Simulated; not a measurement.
**Field-gradient calculation, with input and output: KFe3H6Se2O14 (part 1 of 2)**

KFe3H6Se2O14 (P1, 26 atoms in the cell), computed with DFT, PBE, plane-wave PAW, default files, scalar-relativistic, spin-polarised.

It belongs to a series of runs on one base structure; here: atom 12 (Se) moved by 0.15 A. Figures and captions count atoms from 1; the log counts them from 0 in places.

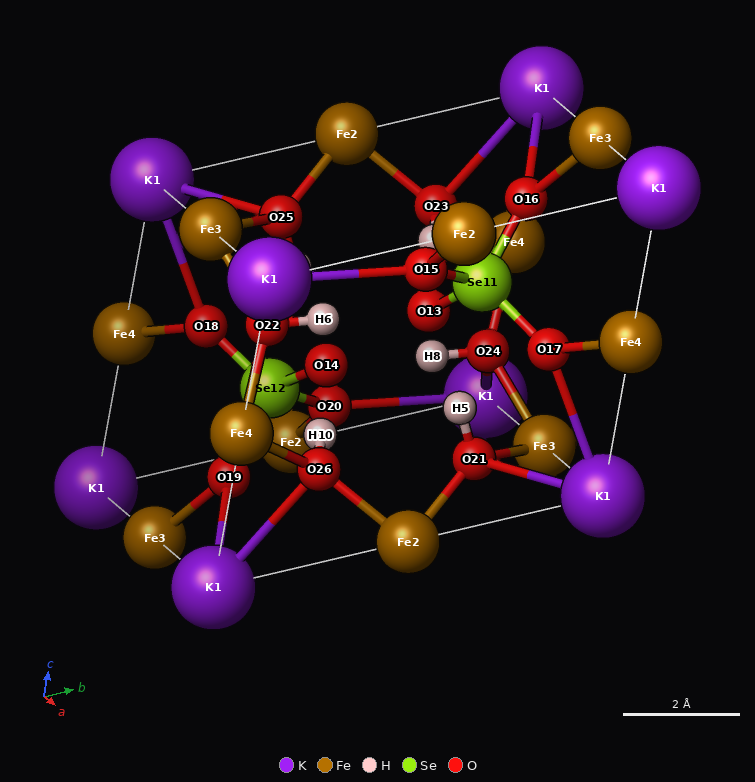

*The structure as given in the input (ball-and-stick view of the cell of the calculation, set on other vectors, seen slightly off an axis; atoms are numbered from 1 in the order of the input). An atom can appear more than once, as a periodic image.*

### Input
```yaml
crystal:
  lattice:
    - [3.6951, 2.1333669797, 5.8326666667]
    - [-3.6951, 2.1333669797, 5.8326666667]
    - [0.0, -4.2667339594, 5.8326666667]
  atoms:
    - { symbol: K, position: [0.0, 0.0, 0.0] }
    - { symbol: Fe, position: [0.5, 0.0, 0.0], spin: 5.0 }
    - { symbol: Fe, position: [0.0, 0.5, 0.0], spin: 5.0 }
    - { symbol: Fe, position: [0.0, 0.0, 0.5], spin: 5.0 }
    - { symbol: H, position: [0.3131101822, 0.3131101822, 0.7230218548] }
    - { symbol: H, position: [0.7230218548, 0.3131101822, 0.3131101822] }
    - { symbol: H, position: [0.3131101822, 0.7230218548, 0.3131101822] }
    - { symbol: H, position: [0.2769781452, 0.6868898178, 0.6868898178] }
    - { symbol: H, position: [0.6868898178, 0.6868898178, 0.2769781452] }
    - { symbol: H, position: [0.6868898178, 0.2769781452, 0.6868898178] }
    - { symbol: Se, position: [0.31402437, 0.31402437, 0.31402437] }
    - { symbol: Se, position: [0.6887001641, 0.7085643085, 0.6745154292] }
    - { symbol: O, position: [0.4091075853, 0.4091075853, 0.4091075853] }
    - { symbol: O, position: [0.5908924147, 0.5908924147, 0.5908924147] }
    - { symbol: O, position: [0.5282824259, 0.1588986124, 0.1588986124] }
    - { symbol: O, position: [0.1588986124, 0.5282824259, 0.1588986124] }
    - { symbol: O, position: [0.1588986124, 0.1588986124, 0.5282824259] }
    - { symbol: O, position: [0.8411013876, 0.8411013876, 0.4717175741] }
    - { symbol: O, position: [0.8411013876, 0.4717175741, 0.8411013876] }
    - { symbol: O, position: [0.4717175741, 0.8411013876, 0.8411013876] }
    - { symbol: O, position: [0.2670953131, 0.2670953131, 0.8870210686] }
    - { symbol: O, position: [0.8870210686, 0.2670953131, 0.2670953131] }
    - { symbol: O, position: [0.2670953131, 0.8870210686, 0.2670953131] }
    - { symbol: O, position: [0.1129789314, 0.7329046869, 0.7329046869] }
    - { symbol: O, position: [0.7329046869, 0.7329046869, 0.1129789314] }
    - { symbol: O, position: [0.7329046869, 0.1129789314, 0.7329046869] }
magnetization:
  spin_polarized: true
kpoints:
  mp_grid: { grid: [6, 6, 6] }
scf:
  occupations: { method: fermi_dirac, width: 0.05 }
hamiltonian:
  xc: pbe
  pseudopotentials: { kind: paw }
output:
  forces: true
  stress: true
  populations: true
  efg:
    quadrupole_moments_barn: { K: 0.0603, Fe: 0.16, H: 0.00285783, O: -0.02558 }
    contact_densities: true
```

Run on 2 threads of Intel Xeon @ 2.50GHz (Skylake/Cascade Lake), 189 GiB of memory available, shared host.

Command:
```bash
dft run input.yaml --threads 2 --pin off --max-ram 5120MiB --backend cpu --events-out ev --progress --plain --runs-dir out
```

### Output
```
Warning: where an SCF of this run starts from atoms to list the orders of its open shells, Fe (sites 1, 2, 3, from 0) starts with 4.00 μB on its 3d shell, in the place of the 5.00 μB that the deck gives it: its open shells can hold no more by Hund's first rule. To start from spheres of the given moment, type scf.initial_density.shell_occupations: []
Engine: dft, x86_64-unknown-linux-gnu
Pseudopotentials: kind: paw
Pseudopotential: K, paw, valence charge 9, recommended cutoff 420 eV (normal), K.paw
Pseudopotential: Fe, paw, valence charge 16, recommended cutoff 420 eV (normal), Fe.paw
Pseudopotential: H, paw, valence charge 1, recommended cutoff 420 eV (normal), H.paw
Pseudopotential: Se, paw, valence charge 16, recommended cutoff 420 eV (normal), Se.paw
Pseudopotential: O, paw, valence charge 6, recommended cutoff 420 eV (normal), O.paw
Functional definition: PBE
  parameter kappa = 0.804
  parameter beta = 0.06672455060314922
  exchange = pbe_x(kappa = kappa, mu = beta*pi^2/3)
  correlation = pbe_c(beta = beta)
Crystal: 26 atoms, lattice volume = 275.874 Å³
Basis set: ecut = 420 eV, 5407 PW (Γ), exchange–correlation on 100×100×100 points (8 copies of the dense FFT grid, shifted against one another)
Bands: 123, of which v1, the nominal top of the filled ones, is band 90 counted from 1 (89 counted from 0)
Symmetry: 1 space group operations
Space group: P1 (ITA 1), of the structure as read, at distance tolerance 6.5e-5 Å
Magnetic group: BNS 1.1 (UNI 1), of the structure as read, at distance tolerance 6.5e-5 Å
k-points: 112 of 216 (time reversal used)
Non-local potential: K, projectors of the file, l = 0: 3, l = 1: 2, l = 2: 2
Non-local potential: Fe, projectors of the file, l = 0: 3, l = 1: 2, l = 2: 3, l = 3: 1
Non-local potential: H, projectors of the file, l = 0: 2, l = 1: 1
Non-local potential: Se, projectors of the file, l = 0: 2, l = 1: 2, l = 2: 3, l = 3: 1
Non-local potential: O, projectors of the file, l = 0: 2, l = 1: 2, l = 2: 1
PAW form: soft (Blöchl's): semilocal exchange-correlation on the pseudo side does not see the compensation charge
PAW one-centre angular grid: K, 110 points (default); XC on 64 Gauss nodes
PAW one-centre angular grid: Fe, 590 points (default); XC on 64 Gauss nodes
PAW one-centre angular grid: H, 110 points (default); XC on 64 Gauss nodes
PAW one-centre angular grid: Se, 590 points (default); XC on 64 Gauss nodes
PAW one-centre angular grid: O, 110 points (default); XC on 64 Gauss nodes
Initial density: superposition of atomic densities (chi_scale 0.1, normalization cell, long waves kept (reshape's long-wave potential 0.16 eV rms))
Starting moments: Σ|m| = 15 μB on 3 of 26 sites
Initial wavefunctions: pseudopotential atomic-orbital guess
Functional: x = pbe(κ = 0.804, μ = 0.2195149727645171), c = pbe(β = 0.06672455060314922)
SCF iter   1: F=—  HF=-33966.804196 eV  |F-HF|=—  |Δ(HF+E_count)|=         —  Δρ=1.88e-1 (↑1.04e-1 ↓1.88e-1)  dr2=3.64e2  dr2_m=8.90e0  M=6.843 μB ∫|m|=7.888 μB  β_m=0.30  ethr=3.10e-3  ⟨swp⟩=6.4  Hψ=111368  notcnv=0  defer=1203
Mixer restart at iter 1: flushing history
preconditioner: auto → Kerker (q_TF=auto, 2.539 Å⁻¹)  [metal: Δε(μ)=0.001 eV  Ē_g=14.515 eV  σ=0.050 eV  W_gap=0.01  n_scr=64 (ndim 8)  ℏωp=25.8 eV  f_vac=0.030  D(μ)=22.87/eV (n_scr^D=270)]
spin=Collinear: Kerker preconditioning applied to the charge; magnetization (m = ρ↑ − ρ↓) channel mixes plain (no charge-response kernel on spin).
SCF iter   2: F=—  HF=-33961.746030 eV  |F-HF|=—  |Δ(HF+E_count)|=    5.06e0  Δρ=6.51e-2 (↑6.27e-2 ↓6.51e-2)  dr2=4.96e1  dr2_m=2.59e0  M=8.976 μB ∫|m|=9.228 μB  β_m=0.31  ethr=3.10e-3  ⟨swp⟩=4.0  Hψ=62279  notcnv=0  defer=4802
SCF iter   3: F=—  HF=-33954.472824 eV  |F-HF|=—  |Δ(HF+E_count)|=    7.27e0  Δρ=4.16e-2 (↑3.79e-2 ↓4.16e-2)  dr2=2.46e1  dr2_m=1.35e0  M=8.933 μB ∫|m|=9.224 μB  β_m=0.52  ethr=3.10e-3  ⟨swp⟩=2.8  Hψ=47338  notcnv=0  defer=5029
SCF iter   4: F=—  HF=-33949.351572 eV  |F-HF|=—  |Δ(HF+E_count)|=    5.12e0  Δρ=1.80e-2 (↑1.80e-2 ↓1.58e-2)  dr2=7.32e0  dr2_m=2.05e-1  M=9.392 μB ∫|m|=9.716 μB  β_m=0.63  ethr=3.10e-3  ⟨swp⟩=3.2  Hψ=53551  notcnv=0  defer=4825
SCF iter   5: F=—  HF=-33948.541420 eV  |F-HF|=—  |Δ(HF+E_count)|=   8.10e-1  Δρ=2.24e-2 (↑2.04e-2 ↓2.24e-2)  dr2=2.38e0  dr2_m=8.42e-1  M=10.573 μB ∫|m|=10.715 μB  β_m=0.82  ethr=3.10e-3  ⟨swp⟩=2.4  Hψ=32593  notcnv=0  defer=4812
SCF iter   6: F=—  HF=-33948.323503 eV  |F-HF|=—  |Δ(HF+E_count)|=   2.18e-1  Δρ=1.41e-2 (↑1.15e-2 ↓1.41e-2)  dr2=1.08e0  dr2_m=2.97e-1  M=11.111 μB ∫|m|=11.229 μB  β_m=0.80  ethr=1.33e-3  ⟨swp⟩=2.4  Hψ=37002  notcnv=0  defer=4754
SCF iter   7: F=—  HF=-33948.347370 eV  |F-HF|=—  |Δ(HF+E_count)|=   2.39e-2  Δρ=1.76e-2 (↑1.76e-2 ↓1.12e-2)  dr2=9.84e-1  dr2_m=2.83e-1  M=12.716 μB ∫|m|=12.764 μB  β_m=0.82  ethr=6.05e-4  ⟨swp⟩=3.0  Hψ=51643  notcnv=0  defer=4751
SCF iter   8: F=—  HF=-33948.241796 eV  |F-HF|=—  |Δ(HF+E_count)|=   1.06e-1  Δρ=1.20e-2 (↑7.17e-3 ↓1.20e-2)  dr2=6.71e-1  dr2_m=6.18e-2  M=12.967 μB ∫|m|=13.024 μB  β_m=0.75  ethr=5.50e-4  ⟨swp⟩=2.9  Hψ=55210  notcnv=0  defer=4744
SCF iter   9: F=—  HF=-33948.243021 eV  |F-HF|=—  |Δ(HF+E_count)|=   1.23e-3  Δρ=5.37e-3 (↑3.62e-3 ↓5.37e-3)  dr2=1.20e-1  dr2_m=2.93e-2  M=13.045 μB ∫|m|=13.104 μB  β_m=0.87  ethr=3.75e-4  ⟨swp⟩=2.5  Hψ=49642  notcnv=0  defer=4744
SCF iter  10: F=—  HF=-33948.232965 eV  |F-HF|=—  |Δ(HF+E_count)|=         —  Δρ=5.00e-3 (↑1.79e-3 ↓5.00e-3)  dr2=9.94e-2  dr2_m=1.55e-2  M=13.049 μB ∫|m|=13.108 μB  β_m=0.87  ethr=6.68e-5  ⟨swp⟩=2.1  Hψ=47475  notcnv=0  defer=4745
Mixer restart at iter 10: flushing history
SCF iter  11: F=—  HF=-33948.240603 eV  |F-HF|=—  |Δ(HF+E_count)|=   7.64e-3  Δρ=4.14e-3 (↑4.14e-3 ↓2.68e-3)  dr2=8.10e-2  dr2_m=3.72e-3  M=13.036 μB ∫|m|=13.095 μB  β_m=0.72  ethr=5.55e-5  ⟨swp⟩=2.3  Hψ=50888  notcnv=0  defer=4745
SCF iter  12: F=—  HF=-33948.232753 eV  |F-HF|=—  |Δ(HF+E_count)|=   7.85e-3  Δρ=2.08e-3 (↑5.98e-4 ↓2.08e-3)  dr2=2.36e-2  dr2_m=2.60e-3  M=13.037 μB ∫|m|=13.096 μB  β_m=0.78  ethr=4.52e-5  ⟨swp⟩=2.0  Hψ=51706  notcnv=0  defer=4745
SCF iter  13: F=—  HF=-33948.230363 eV  |F-HF|=—  |Δ(HF+E_count)|=   2.39e-3  Δρ=6.00e-4 (↑4.98e-4 ↓6.00e-4)  dr2=5.60e-3  dr2_m=1.60e-4  M=13.032 μB ∫|m|=13.090 μB  β_m=0.75  ethr=1.32e-5  ⟨swp⟩=2.0  Hψ=33168  notcnv=0  defer=4745
SCF iter  14: F=—  HF=-33948.229566 eV  |F-HF|=—  |Δ(HF+E_count)|=   7.97e-4  Δρ=3.33e-4 (↑2.21e-4 ↓3.33e-4)  dr2=2.35e-3  dr2_m=4.13e-5  M=13.030 μB ∫|m|=13.088 μB  β_m=0.87  ethr=3.13e-6  ⟨swp⟩=2.8  Hψ=44535  notcnv=0  defer=4745
SCF iter  15: F=—  HF=-33948.229195 eV  |F-HF|=—  |Δ(HF+E_count)|=   3.71e-4  Δρ=3.53e-4 (↑3.53e-4 ↓3.32e-4)  dr2=1.43e-3  dr2_m=1.74e-5  M=13.029 μB ∫|m|=13.087 μB  β_m=0.72  ethr=1.31e-6  ⟨swp⟩=2.0  Hψ=49059  notcnv=0  defer=4745
SCF iter  16: F=—  HF=-33948.228889 eV  |F-HF|=—  |Δ(HF+E_count)|=   3.06e-4  Δρ=2.02e-4 (↑1.06e-4 ↓2.02e-4)  dr2=3.59e-4  dr2_m=1.39e-5  M=13.029 μB ∫|m|=13.088 μB  β_m=0.76  ethr=7.98e-7  ⟨swp⟩=2.0  Hψ=48770  notcnv=0  defer=4745
SCF iter  17: F=—  HF=-33948.228856 eV  |F-HF|=—  |Δ(HF+E_count)|=   3.34e-5  Δρ=1.36e-4 (↑1.08e-4 ↓1.36e-4)  dr2=1.36e-4  dr2_m=6.46e-6  M=13.028 μB ∫|m|=13.087 μB  β_m=0.71  ethr=2.00e-7  ⟨swp⟩=2.0  Hψ=46313  notcnv=0  defer=4745
SCF iter  18: F=—  HF=-33948.228842 eV  |F-HF|=—  |Δ(HF+E_count)|=   1.33e-5  Δρ=4.52e-5 (↑3.44e-5 ↓4.52e-5)  dr2=1.26e-5  dr2_m=1.59e-6  M=13.028 μB ∫|m|=13.086 μB  β_m=0.78  ethr=7.58e-8  ⟨swp⟩=2.0  Hψ=47274  notcnv=0  defer=4745
SCF iter  19: F=—  HF=-33948.228760 eV  |F-HF|=—  |Δ(HF+E_count)|=   8.21e-5  Δρ=4.51e-5 (↑1.15e-5 ↓4.51e-5)  dr2=7.88e-6  dr2_m=1.04e-6  M=13.028 μB ∫|m|=13.087 μB  β_m=0.89  ethr=7.01e-9  ⟨swp⟩=2.0  Hψ=47555  notcnv=0  defer=4745
SCF iter  20: F=—  HF=-33948.228761 eV  |F-HF|=—  |Δ(HF+E_count)|=   1.28e-6  Δρ=2.33e-5 (↑1.05e-5 ↓2.33e-5)  dr2=2.97e-6  dr2_m=1.99e-7  M=13.028 μB ∫|m|=13.087 μB  β_m=0.83  ethr=4.40e-9  ⟨swp⟩=2.0  Hψ=45131  notcnv=0  defer=4745
SCF iter  21: F=—  HF=-33948.228761 eV  |F-HF|=—  |Δ(HF+E_count)|=   2.74e-7  Δρ=1.75e-5 (↑5.59e-6 ↓1.75e-5)  dr2=9.91e-7  dr2_m=1.35e-7  M=13.028 μB ∫|m|=13.087 μB  β_m=0.80  ethr=1.66e-9  ⟨swp⟩=2.0  Hψ=47883  notcnv=0  defer=4745
SCF iter  22: F=—  HF=-33948.228761 eV  |F-HF|=—  |Δ(HF+E_count)|=   9.62e-8  Δρ=6.14e-6 (↑2.12e-6 ↓6.14e-6)  dr2=1.39e-7  dr2_m=2.37e-8  M=13.028 μB ∫|m|=13.087 μB  β_m=0.90  ethr=5.54e-10  ⟨swp⟩=2.0  Hψ=47115  notcnv=0  defer=4745
SCF iter  23: F=—  HF=-33948.228761 eV  |F-HF|=—  |Δ(HF+E_count)|=   3.58e-8  Δρ=5.46e-6 (↑2.20e-6 ↓5.46e-6)  dr2=1.41e-7  dr2_m=1.03e-8  M=13.028 μB ∫|m|=13.087 μB  β_m=0.78  ethr=7.75e-11  ⟨swp⟩=2.1  Hψ=45767  notcnv=0  defer=4745
SCF iter  24: F=—  HF=-33948.228761 eV  |F-HF|=—  |Δ(HF+E_count)|=   6.45e-9  Δρ=1.02e-6 (↑6.21e-7 ↓1.02e-6)  dr2=1.09e-8  dr2_m=5.50e-10  M=13.028 μB ∫|m|=13.087 μB  β_m=0.89  ethr=7.75e-11  ⟨swp⟩=2.0  Hψ=47252  notcnv=0  defer=4745
SCF iter  25: F=—  HF=-33948.228761 eV  |F-HF|=—  |Δ(HF+E_count)|=  6.84e-10  Δρ=7.95e-7 (↑7.95e-7 ↓6.33e-7)  dr2=6.12e-9  dr2_m=1.41e-10  M=13.028 μB ∫|m|=13.087 μB  β_m=0.78  ethr=6.06e-12  ⟨swp⟩=2.0  Hψ=47180  notcnv=0  defer=4745
SCF iter  26: F=—  HF=-33948.228761 eV  |F-HF|=—  |Δ(HF+E_count)|=   1.67e-9  Δρ=6.03e-6 (↑6.92e-7 ↓6.03e-6)  dr2=1.38e-7  dr2_m=1.93e-8  M=13.028 μB ∫|m|=13.087 μB  β_m=0.72  ethr=3.42e-12  ⟨swp⟩=2.0  Hψ=47431  notcnv=0  defer=4745
SCF iter  27: F=-33948.228761 eV  HF=-33948.228761 eV  |F-HF|=1.29e-9  |Δ(HF+E_count)|=   2.13e-9  Δρ=6.07e-7 (↑1.17e-7 ↓6.07e-7)  dr2=1.61e-9  dr2_m=1.99e-10  M=13.028 μB ∫|m|=13.087 μB  ethr=3.42e-12  ⟨swp⟩=10.2  Hψ=139160  notcnv=0
SCF 1 converged in 27 iterations: F = -33948.228761 eV  dr2 = 1.61e-9
  greatest PAW one-centre occupation: 1.003 electrons in one spin orbital (limit 2), on the Fe atom at site 3 (counted from 0), in its partial waves of l = 1
```

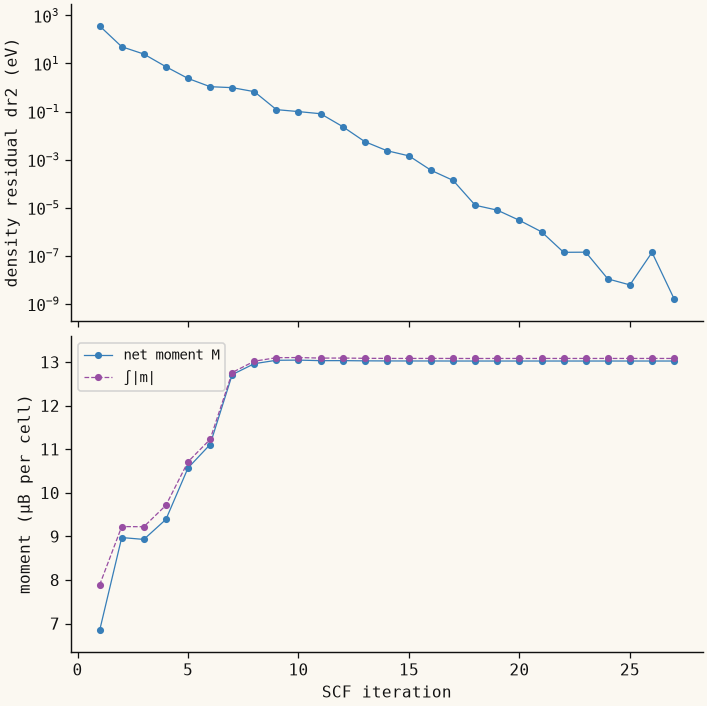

*Convergence of the self-consistent field: density residual dr2 and magnetic moment against the SCF iteration.*

The residual comes down, with one marked jump up, by a factor of about 25, at step 26. The net moment goes from 6.8 to 13.0 μB per cell.

```
WARN: an SCF from ferrimagnetic starting moments (0.00, 5.00, -5.00, 5.00, 0.00, 0.00, 0.00, 0.00, 0.00, 0.00, 0.00, 0.00, 0.00, 0.00, 0.00, 0.00, 0.00, 0.00, 0.00, 0.00, 0.00, 0.00, 0.00, 0.00, 0.00, 0.00 Bohr magnetons, atom by atom) was not made, by what the run has read of turns of its moments that order reads lower: the deck asks for what bars it, or types moments that do (magnetization.spin_polarized, in the input reference, names some of the keys), or the run goes by scf.lower_state_search: light, the default, which as a rule tries one only behind a close that has lost an order of both signs, or on which an open d or half-filled 4f shell of a PAW file has lost a moment that was set nearer to Hund's than to what is left; or, under a Hubbard U, one that names an f shell that the input leaves bare beside given moments, or a larger moment for a shell of low spin that is given one. standard, with a start from the atoms, tries one behind each close (in a relaxation, ahead of its steps or at their end). To set out from that order, type those moments (crystal.atoms[].spin; where shells were raised to Hund's moment, beside crystal.symmetry.detect: false) under scf.lower_state_search: light. The bands of the close that named these starting moments, or of the one ahead of a search that led to it (under cold or Methfessel-Paxton smearing those of the Gaussian ahead of it) read a cost of -160.55 meV for the turn to them, carried on from a small turn (-160.55 by the pairs of d shells alone)
SCF converged after 27 iterations
Magnetization: 13.0282 μB (96.0141 up, 82.9859 down)
Absolute magnetization: 13.0875 μB (∫|ρ↑−ρ↓|, with the PAW one-centre terms)
Spin contamination: 0.0736 ħ² per cell (⟨S²⟩ above its minimum at these occupations)
Per-site moments (μB) at R_I (Å): [(0.0015166300343412073, 1.1700536916097843), (3.450066707442859, 0.8180239849814703), (3.521861045666364, 0.8180239849814703), (3.38910635745116, 0.8180239849839172), (0.003619035988376857, 0.4081789499017938), (0.003471254532618019, 0.4081789498997445), (0.003249545222144473, 0.4081789498997445), (0.003515037758633348, 0.4081789498997446), (0.0036371173461784575, 0.4081789499017938), (0.0033325568955472214, 0.4081789498997446), (0.007614535251900442, 0.6863035167981745), (0.004787786456894008, 0.6397248569430236), (0.042495296655341484, 0.6863035167981745), (0.05102917073974243, 0.7215197916433675), (0.07476048772966169, 0.6899311887255914), (0.07263458951230765, 0.6899311887255914), (0.0761284912455032, 0.6899311887293419), (0.04977533212024717, 0.6397248569430236), (0.10416529825866339, 0.7253468822193413), (0.06787018639816307, 0.6767127085750089), (0.06591580611352388, 0.4081789499017938), (0.06392124460799865, 0.4081789498997445), (0.06160870771323233, 0.4081789498997445), (0.0641140350822995, 0.4081789498997446), (0.06642336623824109, 0.4081789499017938), (0.061015402585851024, 0.4081789498997446)]
Free energy (F): -33948.228761 eV
Harris-Foulkes:  -33948.228761 eV  (|F-HF|=1.29e-9)
Internal energy: -33948.142036 eV  (E = F + TS)
E sigma→0 (E₀):  -33948.185399 eV
Entropy (-TS):   -0.086725 eV (-3.336 meV/atom)
Fermi energy:    6.169717 eV
--- Per-component energies (eV) ---
  E_band       = -2573.520477
  E_kinetic    = 4028.761373
  E_local      = -22493.152603  (includes V_loc(G=0)·N_el)
  E_nonlocal   = 204.754735
  E_hartree    = 9441.930155
  E_xc         = -1765.544366
  E_vxc        = -2180.207561  (∫ρ·V_xc dr)
  E_paw        = -10938.429429  (= ΣΔE_a)
  E_vpaw       = -1017.564515  (= ΣTr[D̂ρ^β])
  E_aug_tail   = 0.028696  (compensation charges beyond the density's cutoff)
  E_ewald      = -12426.490597
  E_smearing   = -0.086725  (= −TS)
  E_closure    = 0.000000  (closes the sum)
  Σ components = -33948.228761   (vs F -33948.228761, Δ=0.00e0)
```

Timing: the run behind this (26 atoms in its input) took 37 min of wall time on 2 threads of Intel Xeon at 2.5 GHz (Skylake/Cascade Lake). The machine was shared with other jobs. The program was a development build.
